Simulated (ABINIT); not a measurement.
**K: optical-spectrum calculation (part 1 of 2)**

K (Im-3m, 1 atom in the cell), computed with Kohn-Sham DFT of a periodic cell, LDA, PseudoDojo NC SR LDA v0.4.1 standard, no spin polarisation (ABINIT 10.8.3).

The structure derives from a Materials Project entry.

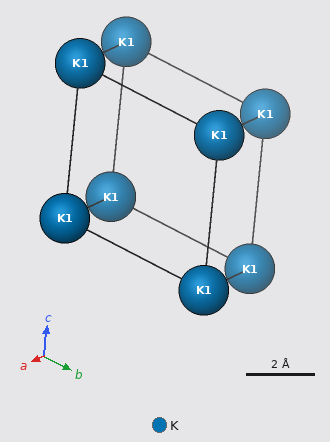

**Figure 1.** The structure as given in the input (ball-and-stick view of the cell of the calculation, seen slightly off an axis; atoms are numbered from 1 in the order of the input). An atom can appear more than once, as a periodic image.

## Results in brief

```csv
quantity,value
outcome,converged
space group (tolerance 0.01 Å),Im-3m (229)
electrons treated,9
free energy,−814.1231 eV
Fermi energy,0.939 eV
pressure,−1.00 GPa
largest force (length of the vector),under 0.001 eV/Å
hardware,"1 thread of Arm Neoverse V1, 24 GiB of memory available, shared host"
```

## Remarks

Points of doubt noted for this run: cutoff too low for stress; no intraband term.

## Input
```
# Datasets
ndtset 3

# Pseudopotentials
pp_dirpath "./"
pseudos "K.upf"

# Structure
acell 3*1.0 Angstrom
rprim
    -2.6975585167     2.6975585167     2.6975585167
     2.6975585167    -2.6975585167     2.6975585167
     2.6975585167     2.6975585167    -2.6975585167
ntypat 1
znucl 19
natom 1
typat 1
xred
            0.0            0.0            0.0

# Plane-wave basis
ecut 27.0

# k points
ngkpt 10 10 10
nshiftk 2
shiftk
     0.2500000000     0.2500000000     0.2500000000
    -0.2500000000    -0.2500000000    -0.2500000000
istwfk *1

# Exchange and correlation
ixc 7

# Bands and occupations
occopt 7
tsmear 0.1 eV

# SCF cycle
nstep 80

# Output
iomode 3
prteig 0
prtebands 0

# Dataset 1: ground state
nband1 9
tolvrs1 1.0e-12
prtden1 1
prtwf1 0
kptopt1 1

# Dataset 2: empty bands at fixed density
iscf2 -3
getden2 1
nband2 20
nbdbuf2 4
tolwfr2 1.0e-12
nstep2 120
prtden2 0
kptopt2 1

# Dataset 3: wave functions and velocity matrix elements in the full zone
optdriver3 8
wfk_task3 "wfk_optics_fullbz"
getwfk3 2
nband3 16
kptopt3 1
prtevk3 1
inclvkb3 2
```

## File optic.abi
```
&FILES
 ddkfile_1 = 'runo_DS3_1_EVK.nc',
 ddkfile_2 = 'runo_DS3_2_EVK.nc',
 ddkfile_3 = 'runo_DS3_3_EVK.nc',
 wfkfile = 'runo_DS3_WFK.nc'
/
&PARAMETERS
 broadening = 0.007350,
 domega = 0.002,
 maxomega = 0.8,
 scissor = 0.000000,
 tolerance = 0.002
/
&COMPUTATIONS
 num_lin_comp = 1,
 lin_comp = 11,
 num_nonlin_comp = 0
/
```

Command:
```bash
abinit run.abi > log 2>&1
optic optic.abi > optic.log 2>&1
```

## What the program printed
```
.Version 10.8.3 of ABINIT
 DATASET    1 : space group Im -3 m (#229); Bravais cI (body-center cubic)
================================================================================
 Values of the parameters that define the memory need for DATASET  1.
     intxc =       0    ionmov =       0      iscf =       7    lmnmax =       6
     lnmax =       6     mgfft =      45  mpssoang =       3    mqgrid =    3001
     natom =       1  nloc_mem =       1    nspden =       1   nspinor =       1
    nsppol =       1      nsym =      48    n1xccc =    2501    ntypat =       1
    occopt =       7   xclevel =       1
       mpw =        3567          nfft =       91125          nkpt =          70
================================================================================
================================================================================

 DATASET    2 : space group Im -3 m (#229); Bravais cI (body-center cubic)
================================================================================
 Values of the parameters that define the memory need for DATASET  2.
     intxc =       0    ionmov =       0      iscf =      -3    lmnmax =       6
     lnmax =       6     mgfft =      45  mpssoang =       3    mqgrid =    3001
     natom =       1  nloc_mem =       1    nspden =       1   nspinor =       1
    nsppol =       1      nsym =      48    n1xccc =    2501    ntypat =       1
    occopt =       7   xclevel =       1
       mpw =        3567          nfft =       91125          nkpt =          70
================================================================================
================================================================================

 DATASET    3 : space group Im -3 m (#229); Bravais cI (body-center cubic)
================================================================================
 Values of the parameters that define the memory need for DATASET  3.
     intxc =       0    ionmov =       0      iscf =       7    lmnmax =       6
     lnmax =       6     mgfft =      45  mpssoang =       3    mqgrid =    3001
     natom =       1  nloc_mem =       1    nspden =       1   nspinor =       1
    nsppol =       1      nsym =      48    n1xccc =    2501    ntypat =       1
    occopt =       7   xclevel =       1
       mpw =        3567          nfft =       91125          nkpt =          70
================================================================================
================================================================================

--------------------------------------------------------------------------------
------------- Echo of variables that govern the present computation ------------
--------------------------------------------------------------------------------
 -outvars: echo values of preprocessed input variables --------
            acell      1.8897261259E+00  1.8897261259E+00  1.8897261259E+00 Bohr
              amu      3.90983000E+01
             ecut      2.70000000E+01 Hartree
           getden1          0
           getden2          1
           getden3          0
           getwfk1          0
           getwfk2          0
           getwfk3          2
             iscf1          7
             iscf2         -3
             iscf3          7
              ixc           7
           jdtset        1    2    3
                       outvar_i_n : Printing only first  50 k-points.
         kptrlatt       10    0   10      0   10   10    -10  -10    0
          kptrlen      1.01952936E+02
            natom           1
            nband1          9
            nband2         20
            nband3         16
           nbdbuf1          0
           nbdbuf2          4
           nbdbuf3          0
           ndtset           3
            ngfft          45      45      45
             nkpt          70
            nstep1         80
            nstep2        120
            nstep3         80
             nsym          48
           ntypat           1
                       prtocc : prtvol=0, do not print more k-points.
                       prtocc : prtvol=0, do not print more k-points.
                       prtocc : prtvol=0, do not print more k-points.
           occopt           7
        optdriver1          0
        optdriver2          0
        optdriver3          8
           prtden1          1
           prtden2          0
           prtden3          1
        prtebands           0
           prteig           0
           prtevk1          0
           prtevk2          0
           prtevk3          1
            prtwf1          0
            prtwf2          1
            prtwf3          1
            rprim     -2.6975585167E+00  2.6975585167E+00  2.6975585167E+00
                       2.6975585167E+00 -2.6975585167E+00  2.6975585167E+00
                       2.6975585167E+00  2.6975585167E+00 -2.6975585167E+00
           shiftk      5.00000000E-01  5.00000000E-01 -5.00000000E-01
          spgroup         229
           tolvrs1     1.00000000E-12
           tolvrs2     0.00000000E+00
           tolvrs3     0.00000000E+00
           tolwfr1     0.00000000E+00
           tolwfr2     1.00000000E-12
           tolwfr3     0.00000000E+00
           tsmear      3.67493222E-03 Hartree
            typat      1
         wfk_task1          0
         wfk_task2          0
         wfk_task3          7
                       outvars : Printing only first  50 k-points.
            znucl       19.00000

================================================================================

 chkinp: Checking input parameters for consistency, jdtset=   1.

 chkinp: Checking input parameters for consistency, jdtset=   2.

 chkinp: Checking input parameters for consistency, jdtset=   3.

================================================================================
== DATASET  1 ==================================================================

--- !DatasetInfo
iteration_state: {dtset: 1, }
dimensions: {natom: 1, nkpt: 70, mband: 9, nsppol: 1, nspinor: 1, nspden: 1, mpw: 3567, }
cutoff_energies: {ecut:  27.0, pawecutdg:  -1.0, }
electrons: {nelect:   9.00000000E+00, charge:   0.00000000E+00, occopt:   7.00000000E+00, tsmear:   3.67493222E-03, }
meta: {optdriver: 0, ionmov: 0, optcell: 0, iscf: 7, paral_kgb: 0, }
...

 Exchange-correlation functional for the present dataset will be:
  LDA: Perdew-Wang 92 LSD fit to Ceperley-Alder data - ixc=7
  J.P.Perdew and Y.Wang, PRB 45, 13244 (1992)

 Real(R)+Recip(G) space primitive vectors, cartesian coordinates (Bohr,Bohr^-1):
 R(1)= -5.0976468  5.0976468  5.0976468  G(1)=  0.0000000  0.0980845  0.0980845
 R(2)=  5.0976468 -5.0976468  5.0976468  G(2)=  0.0980845  0.0000000  0.0980845
 R(3)=  5.0976468  5.0976468 -5.0976468  G(3)=  0.0980845  0.0980845  0.0000000
 Unit cell volume ucvol=  5.2986986E+02 bohr^3
 Angles (23,13,12)=  1.09471221E+02  1.09471221E+02  1.09471221E+02 degrees

 getcut: wavevector=  0.0000  0.0000  0.0000  ngfft=  45  45  45
         ecut(hartree)=     27.000   => boxcut(ratio)=   2.13157

--- Pseudopotential description ------------------------------------------------
- pspini: atom type   1  psp file is ./K.upf
  19.00000   9.00000  180309                  znucl, zion, pspdat
12 -1012 2 -1 2170                            pspcod,pspxc,lmax,lloc,mmax
     nproj     2     2     2

   7.39566781E+01                                ecore*ucvol(ha*bohr**3)
--------------------------------------------------------------------------------

================================================================================

--- !BeginCycle
iteration_state: {dtset: 1, }
solver: {iscf: 7, nstep: 80, nline: 4, wfoptalg: 0, }
tolerances: {tolvrs: 1.00E-12, }
...

     iter   Etot(hartree)      deltaE(h)  residm     vres2
 ETOT  1  -29.912829295939    -2.991E+01 2.556E-02 3.585E-01
 ETOT  2  -29.918451301615    -5.622E-03 9.813E-03 1.430E-01
 ETOT  3  -29.918471279892    -1.998E-05 1.726E-03 7.272E-03
 ETOT  4  -29.918473412686    -2.133E-06 1.237E-03 4.065E-04
 ETOT  5  -29.918473508445    -9.576E-08 5.717E-04 7.712E-06
 ETOT  6  -29.918473509518    -1.074E-09 5.982E-04 1.358E-07
 ETOT  7  -29.918473509545    -2.671E-11 2.710E-04 3.381E-08
 ETOT  8  -29.918473509549    -3.787E-12 2.494E-04 9.121E-10
 ETOT  9  -29.918473509547     2.064E-12 1.901E-04 5.547E-11
 ETOT 10  -29.918473509549    -2.188E-12 1.588E-04 1.671E-14

 At SCF step   10       vres2   =  1.67E-14 < tolvrs=  1.00E-12 =>converged.

 Cartesian components of stress tensor (hartree/bohr^3)
  sigma(1 1)=  3.41545585E-05  sigma(3 2)=  0.00000000E+00
  sigma(2 2)=  3.41545585E-05  sigma(3 1)=  0.00000000E+00
  sigma(3 3)=  3.41545585E-05  sigma(2 1)=  0.00000000E+00
```
